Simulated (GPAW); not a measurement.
Consider MgO (Periclase, Fm-3m).

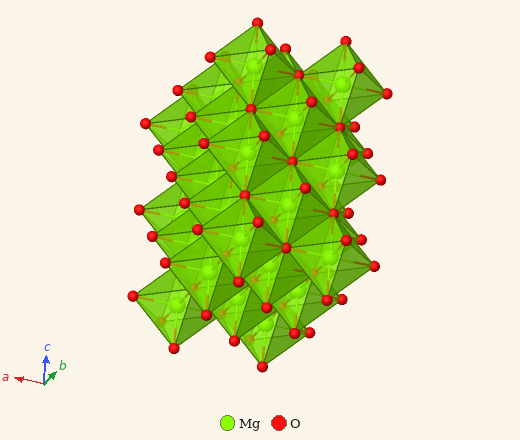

The structure (magnesium green, oxygen red). 1×2×2 conventional cells are drawn. Some periodic images of atoms are drawn too.

```xyz
2
Lattice="0.0000 2.1085 2.1085 2.1085 0.0000 2.1085 2.1085 2.1085 0.0000" Properties=species:S:1:pos:R:3 pbc="T T T"
Mg    0.0000    0.0000    0.0000
O     2.1085    2.1085    2.1085
```

Absorber: atom 2, with 6 Mg at 2.11 Å (octahedral, site symmetry m-3m). Method: GPAW, RPBE, full core hole (charged cell), 16-atom cell with 6.0 Å between holes, 5×5×5 k points, dipole transitions, Gaussian full width 0.9 eV up to 4 eV, rising linearly to 3.5 eV at 25 eV.

The database entry behind the starting cell differs from later determinations by our own check (about 0.1 % long), so it need not match the best structure at ambient conditions.

Where do the maxima of the O K edge fall?

Main maxima up to 24 eV above the zero (height): 4.8 eV (2.64), 6.9 eV (3.38), 13.2 eV (1.15) and 23.6 eV (1.50). A K edge sees empty p states on the absorber. The total-energy difference plus the lowest empty eigenvalue puts the zero at 540.70 eV. One term is added: -8.91 eV, since the hole is spin-paired here and a spin-polarised one costs that much less in the free atom (computed apart). The photon energy is then 531.79 eV. The functional and the charged cell's background leave an error of a few eV in such absolute values.

The O K spectrum (energy from the lowest empty level; intensity scaled to a mean of 1 over the first 20 eV):

| E (eV) | intensity |
| --- | --- |
| -2.0 | 0.00 |
| -0.5 | 0.00 |
| 1.0 | 0.10 |
| 2.5 | 0.56 |
| 4.0 | 2.27 |
| 5.5 | 2.39 |
| 7.0 | 3.36 |
| 8.5 | 0.46 |
| 10.0 | 0.25 |
| 11.5 | 0.52 |
| 13.0 | 1.15 |
| 14.5 | 0.90 |
| 16.0 | 0.49 |
| 17.5 | 0.48 |
| 19.0 | 0.48 |
| 20.5 | 0.63 |
| 22.0 | 1.15 |
| 23.5 | 1.50 |
| 25.0 | 1.20 |
| 26.5 | 0.65 |
| 28.0 | 0.42 |

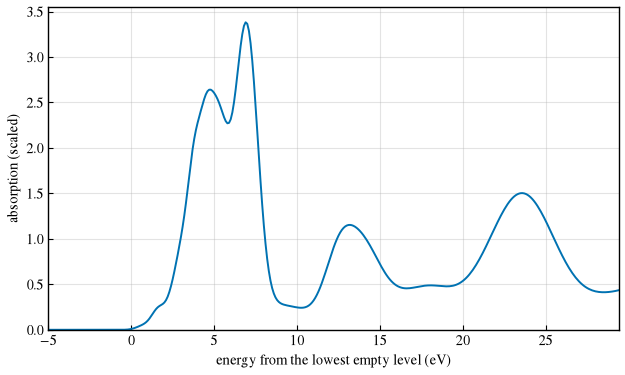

The O K edge.

The holes are only 6.0 Å apart, so the shape is probably not converged with cell size; no larger cell was run here. The mesh is coarse (0.26 Å⁻¹ between points), so small maxima may be mesh ripples. Lifetime broadening is put in by hand, and intensities beyond about 20 eV depend on it and on the partial waves. The structure is a published determination, not relaxed.

Wall times of the underlying runs (GPAW, RPBE, MgO, cutoff 500 eV), all on 4 MPI ranks of Intel Xeon Gold 6455B (Sapphire Rapids), shared host:

| run | atoms | k-mesh | spectrum's k-mesh | empty bands | core hole | wall time |
| --- | --- | --- | --- | --- | --- | --- |
| SCF | 2 | 10×10×10 | – | – | – | 4.8 s |
| core-level spectrum | 16 | 4×4×4 | 5×5×5 | 92 | FCH | 41 s |

[Banner, clock and machine lines of the logs are left out without a mark of their own.]

[Logs are printed without paths, hosts, clocks, repeated set-up lines and the standing remarks that a program may print on its own settings, such as how far it seeks lower states.]

[Hosts, paths, dates, database ids (printed as entryN), source tags and the programs' standing remarks are cut or masked in the printed files.]

[Lists of maxima count a maximum above −3 eV only where it reaches 4 % of the highest in the window and stands out from its surroundings by 2 % of it (1.5 % where it reaches 55 %); shoulders and weaker maxima are passed over, and of the rest the first, up to two pre-edge ones and the few strongest are named.]
